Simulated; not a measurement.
## Ti$_{2}$FeS$_{4}$: field-gradient calculation (part 1 of 2)

The run: field-gradient calculation of Ti$_{2}$FeS$_{4}$ (C2/m, 14 atoms in the cell). Method and program: DFT PBE+U, scalar-relativistic, plane waves, PAW, Ueff = 4 eV on Fe d, spin-polarised.

The structure derives from a Materials Project entry. Figures and captions count atoms from 1; the log counts them from 0 in places.

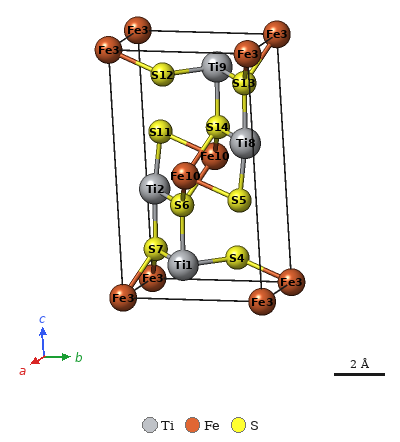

Fig. 1: The structure as given in the input (ball-and-stick view of the reduced cell, seen slightly off an axis; atoms are numbered from 1 in the order of the input).

### Input
```yaml
crystal:
  lattice:
    - [6.6973687786, -1.7194422464, 0.0615121872]
    - [6.6973765011, 1.7194715043, 0.0615189533]
    - [-5.4669332595, 9.5846e-06, 10.6538190484]
  atoms:
    - { symbol: Ti, position: [0.2538152824, 0.2538115257, 0.1175266744], spin: 0.39 }
    - { symbol: Ti, position: [0.7461846133, 0.7461883855, 0.382473201], spin: -0.39 }
    - { symbol: Fe, position: [0.0, 0.0, 0.0], spin: -3.64 }
    - { symbol: S, position: [0.8755636995, 0.8755579554, 0.1033929837] }
    - { symbol: S, position: [0.1244363679, 0.1244419734, 0.3966071086] }
    - { symbol: S, position: [0.3674711059, 0.3674683012, 0.3512463797] }
    - { symbol: S, position: [0.6325289732, 0.6325315015, 0.1487535838] }
    - { symbol: Ti, position: [0.2538153867, 0.2538116145, 0.617526799], spin: -0.39 }
    - { symbol: Ti, position: [0.7461847176, 0.7461884743, 0.8824733256], spin: 0.39 }
    - { symbol: Fe, position: [0.0, 0.0, 0.5], spin: 3.64 }
    - { symbol: S, position: [0.8755636321, 0.8755580266, 0.6033928914] }
    - { symbol: S, position: [0.1244363005, 0.1244420446, 0.8966070163] }
    - { symbol: S, position: [0.3674710268, 0.3674684985, 0.8512464162] }
    - { symbol: S, position: [0.6325288941, 0.6325316988, 0.6487536203] }
basis:
  ecutwfc: 420
  ecutrho_ratio: 4
kpoints:
  mp_grid: { grid: [8, 8, 4] }
hamiltonian:
  xc: pbe
  hubbard: { sites: [{ species: Fe, l: d, u_eff: 4.0 }] }
  pseudopotentials: { kind: paw, frozen_core: stored }
scf:
  occupations: { method: gaussian, width: 0.05 }
  lower_state_search: "off"
output:
  forces: true
  stress: true
  eigenvalues: true
  populations: true
  hubbard: { sites: [{ species: Fe, l: d }] }
  efg:
    contact_densities: true
    quadrupole_moments_barn: { Fe: 0.16, Ti: 0.247, S: -0.0694 }
magnetization:
  spin_polarized: true
checkpoint:
  read: start.run
  write: ck
  compress: false
  write_wavefunctions: false
  write_every: 100000
```

Command:
```bash
dft run input.yaml --threads 8 --pin off --max-ram 22528MiB --backend cpu --events-out ev --progress --plain --runs-dir out
```

### Output
```
Warning: 2 symmetry operations that the atoms keep within the bar at which the run's group was sought (crystal.symmetry.tolerance 1.0e-5, or twice it) were not taken beside the 2 unitary ones that the detection took (of a slab, those that keep its plane). If the more symmetric cell is meant, write the vectors of crystal.lattice to more decimals, or, with the positions in fractional coordinates, give it by lengths and angles (which lays the cell in the standard orientation, to which the deck's other Cartesian keys then refer), with the lengths that are meant to be equal typed equal, the angles likewise, and each angle that the symmetry fixes typed at its exact value (of a frozen-density pass: in the run whose state it reads). The detection then takes those 2 too, where the atoms keep them as a group. The lattice (crystal.lattice as typed, or as saved on a frozen-density pass laid at its state's geometry) misses each of them by more than the tolerance, the farthest off changing a squared length by the fraction 1.2e-5. The run does not impose them: its cell is that one, or, where this deck is also told that its lattice was moved onto its group, that cell laid onto the operations that were taken. If the cell is strained on purpose, what lies past the tolerance is rightly left out.
Warning: checkpoint.read: spin seed differs: saved a36708ff04de…, current c5378905d659…; the loaded state replaces the seed-built initial guess (but the starting_ns of a DFT+U solve that opens without the state's occupation matrices), so the run may converge into the producing seed's basin, or, where the symmetry group that follows from this deck's starting moments and starting_ns does not hold the saved magnetisation, lose that magnetisation at its first build. Where atoms have moved since the state was saved, this difference can also decide whether moments are moved with them. A self-consistent run of this deck without the state starts from its starting moments and, under a DFT+U term, its starting_ns
basis.fft_grid_basis auto: the FFT boxes are laid along the combinations [[1, -1, 0], [0, 1, 0], [1, 0, 1]] of the cell's own vectors, 3.439, 6.915 and 10.922 Å long. The dense box has 24×48×75 points. Along the cell's own vectors, as sized, it would have 48×48×81, 2.16 times as many. basis.fft_grid_basis: typed keeps the cell's own vectors: state it where this run's energies or levels are differenced outside the engine with another run's, or held beside a run that keeps those vectors.
Ti: projections on atomic orbitals take those of the free atom [Ne] 3s2 3p6 3d2 4s2, of charge +0.00 (hamiltonian.pseudopotentials.projection_atoms); the dataset's partial waves leave at most 4.1e-7 of an orbital's norm unspanned inside its sphere
Fe: projections on atomic orbitals take those of the free atom [Ne] 3s2 3p6 3d6 4s2, of charge +0.00 (hamiltonian.pseudopotentials.projection_atoms); the dataset's partial waves leave at most 1.1e-6 of an orbital's norm unspanned inside its sphere
S: projections on atomic orbitals take those of the free atom [Ne] 3s2 3p4, of charge +0.00 (hamiltonian.pseudopotentials.projection_atoms); the dataset's partial waves leave at most 1.6e-7 of an orbital's norm unspanned inside its sphere
Engine: dft, aarch64-unknown-linux-gnu
Pseudopotentials: kind: paw
Pseudopotential: Ti, paw, valence charge 12, recommended cutoff 420 eV (normal), Ti.paw
Pseudopotential: Fe, paw, valence charge 16, recommended cutoff 420 eV (normal), Fe.paw
Pseudopotential: S, paw, valence charge 6, recommended cutoff 420 eV (normal), S.paw
Functional definition: PBE
  parameter kappa = 0.804
  parameter beta = 0.06672455060314922
  exchange = pbe_x(kappa = kappa, mu = beta*pi^2/3)
  correlation = pbe_c(beta = beta)
Crystal: 14 atoms, lattice volume = 246.532 Å³
Basis set: ecut = 420 eV, 4811 PW (Γ), FFT grids on a1−a2, a2, a1+a3, exchange–correlation on 48×96×150 points (8 copies of the dense FFT grid, shifted against one another)
Bands: 83, of which v1, the nominal top of the filled ones, is band 64 counted from 1 (63 counted from 0)
Symmetry: 2 space group operations
k-points: 132 of 256
Non-local potential: Ti, projectors of the file, l = 0: 3, l = 1: 2, l = 2: 3, l = 3: 1
Non-local potential: Fe, projectors of the file, l = 0: 3, l = 1: 2, l = 2: 3, l = 3: 1
Non-local potential: S, projectors of the file, l = 0: 2, l = 1: 2, l = 2: 2
PAW form: soft (Blöchl's): semilocal exchange-correlation on the pseudo side does not see the compensation charge
PAW one-centre angular grid: Ti, 590 points (default); XC on 64 Gauss nodes
PAW one-centre angular grid: Fe, 590 points (default); XC on 64 Gauss nodes
PAW one-centre angular grid: S, 110 points (default); XC on 64 Gauss nodes
Initial density: read from a saved state, or passed on in memory by an earlier SCF of this step, an earlier step, the calling program or the single point that the run made first
Stability of the state it starts from, as read at its close in the collinear treatment: not read negative (Ritz values of 1 − χ₀K, real part plus size of imaginary part, from 0.17 to 0.28, by its mixing steps under the symmetry group of the SCF that read it); its run was given moments
Starting moments: Σ|m| = 8.84 μB on 6 of 14 sites; this step starts from the density that it was given
Initial wavefunctions: pseudopotential atomic-orbital guess
Functional: x = pbe(κ = 0.804, μ = 0.2195149727645171), c = pbe(β = 0.06672455060314922)
the translation (0, 0, 0.5) carries every atom to within crystal.symmetry.tolerance of an atom of its element with the starting moment reversed, but both spin channels are solved: the run starts from a saved state that isn't shown to keep it, or this solve from the single point that its walk made first
iter 1 solved again at ethr=1.11e-7 eV; its pass at ethr=3.10e-3 eV (dr2=1.42e-4 eV) is discarded
SCF iter   1: F=—  HF=-26188.724188 eV  |F-HF|=—  |Δ(HF+E_count)|=         —  Δρ=2.47e-7 (↑2.47e-7 ↓2.43e-7)  dr2=3.60e-10  dr2_m=1.71e-11  M=-0.000 μB ∫|m|=9.234 μB  β_m=0.30  ethr=1.11e-7  ⟨swp⟩=4.0  Hψ=143102  notcnv=0
eigensolver tolerance schedule: the retry pair's looser diagonalisation over-reported the residual by 395285.12 of it (diagonalisation noise at an unbounded share of the residual, at the tolerance the schedule requests for it); recorded, not acted on — ethr = c·dr2/N_el stays at c = 1.0e-1
preconditioner: auto → Kerker (q_TF=auto, 2.446 Å⁻¹)  [metal: Δε(μ)=0.004 eV  Ē_g=7.309 eV  σ=0.050 eV  W_gap=0.04  n_scr=72 (ndim 8)  ℏωp=21.2 eV  f_vac=0.016  D(μ)=3.58/eV (n_scr^D=14)]
spin=Collinear: Kerker preconditioning applied to the charge; magnetization (m = ρ↑ − ρ↓) channel mixes plain (no charge-response kernel on spin).
SCF iter   2: F=—  HF=-26188.724181 eV  |F-HF|=—  |Δ(HF+E_count)|=   6.51e-6  Δρ=8.48e-8 (↑8.48e-8 ↓8.35e-8)  dr2=5.07e-11  dr2_m=2.80e-12  M=-0.000 μB ∫|m|=9.234 μB  β_m=0.27  ethr=1.00e-12  ⟨swp⟩=7.0  Hψ=84508  notcnv=0
SCF iter   3: F=-26188.724181 eV  HF=-26188.724181 eV  |F-HF|=1.46e-11  |Δ(HF+E_count)|=  7.28e-12  Δρ=6.38e-8 (↑6.38e-8 ↓5.97e-8)  dr2=3.22e-11  dr2_m=2.35e-12  M=-0.000 μB ∫|m|=9.234 μB  ethr=1.00e-12  ⟨swp⟩=1.0  Hψ=45003  notcnv=0
SCF 1 converged in 3 iterations: F = -26188.724181 eV  dr2 = 3.22e-11
  greatest PAW one-centre occupation: 1.004 electrons in one spin orbital (limit 2), on the Fe atom at site 2 (counted from 0), in its partial waves of l = 1
SCF converged after 3 iterations
Magnetization: -0.0000 μB (64.0000 up, 64.0000 down)
Absolute magnetization: 9.2343 μB (∫|ρ↑−ρ↓|, with the PAW one-centre terms)
Spin contamination: 4.5650 ħ² per cell (⟨S²⟩ above its minimum at these occupations)
Per-site moments (μB) at R_I (Å): [(0.3500452522929228, 1.0011611625152226), (-0.3500459522277474, 1.0011614079247186), (-3.309306322851162, 1.0239664902160492), (-0.015499722062000338, 1.0011611625152226), (0.015499801816183469, 1.001161407924719), (0.028323576628684146, 1.0337626173286343), (-0.02832352795420457, 1.033762802802267), (-0.35004595222774737, 1.001161407924719), (0.3500452522929228, 1.0011611625152226), (3.3093066487166873, 1.0239661161612374), (0.015499801816182646, 1.0011614079247186), (-0.015499722062000534, 1.0011611625152226), (-0.028323527954204716, 1.0337628028022667), (0.0283235766286841, 1.0337626173286345)]
Free energy (F): -26188.724181 eV
Harris-Foulkes:  -26188.724181 eV  (|F-HF|=1.46e-11)
Internal energy: -26188.719708 eV  (E = F + TS)
E sigma→0 (E₀):  -26188.721945 eV
Entropy (-TS):   -0.004473 eV (-0.320 meV/atom)
Fermi energy:    10.030582 eV
--- Per-component energies (eV) ---
  E_band       = -1450.314458
  E_kinetic    = 2633.508800
  E_local      = -11850.971982  (includes V_loc(G=0)·N_el)
  E_nonlocal   = 715.601205
  E_hartree    = 4947.548236
  E_xc         = -1401.660830
  E_vxc        = -1489.819731  (∫ρ·V_xc dr)
  E_hubbard    = 2.185665  (on-site DFT+U / exact-exchange correction)
  E_vhub       = -21.493500  (the Hubbard potential's part of the band-sum identity)
  E_paw        = -11734.015862  (= ΣΔE_a)
  E_vpaw       = -1332.237855  (= ΣTr[D̂ρ^β])
  E_aug_tail   = 0.002270  (compensation charges beyond the density's cutoff)
  E_ewald      = -9500.917208
  E_smearing   = -0.004473  (= −TS)
  E_closure    = 0.000000  (closes the sum)
  Σ components = -26188.724181   (vs F -26188.724181, Δ=0.00e0)
--- Forces (eV/Å), atoms counted from 1 ---
  atom   1  Ti    -0.00549901     0.00003071    -0.00758385
  atom   2  Ti     0.00550057    -0.00003050     0.00759120
  atom   3  Fe     0.00000000     0.00000000     0.00000000
  atom   4  S      0.00055088    -0.00000099    -0.00117846
  atom   5  S     -0.00054798     0.00000097     0.00117582
  atom   6  S     -0.00317130     0.00002442    -0.00159525
  atom   7  S      0.00317109    -0.00002465     0.00159283
  atom   8  Ti    -0.00550057     0.00003050    -0.00759120
  atom   9  Ti     0.00549901    -0.00003071     0.00758385
  atom  10  Fe     0.00000000     0.00000000     0.00000000
  atom  11  S      0.00054798    -0.00000097    -0.00117582
  atom  12  S     -0.00055088     0.00000099     0.00117846
  atom  13  S     -0.00317109     0.00002465    -0.00159283
  atom  14  S      0.00317130    -0.00002442     0.00159525
  max |Σ_I F_I| component: 0.00e0 eV/Å
--- Stress (GPa, compression-positive) ---
        0.004524      -0.000098      -0.012934
       -0.000098       0.000710      -0.000100
       -0.012933      -0.000099       0.000390
  P = ⅓ Tr σ = 0.0019 GPa (0.019 kbar)
```

Cost: the run behind this (14 atoms in its input, 3 SCF iterations) needed 49 s (wall time) on 8 threads of Arm Neoverse V2, with a peak memory of 4.7 GiB. The host was shared, and the program was a development build.
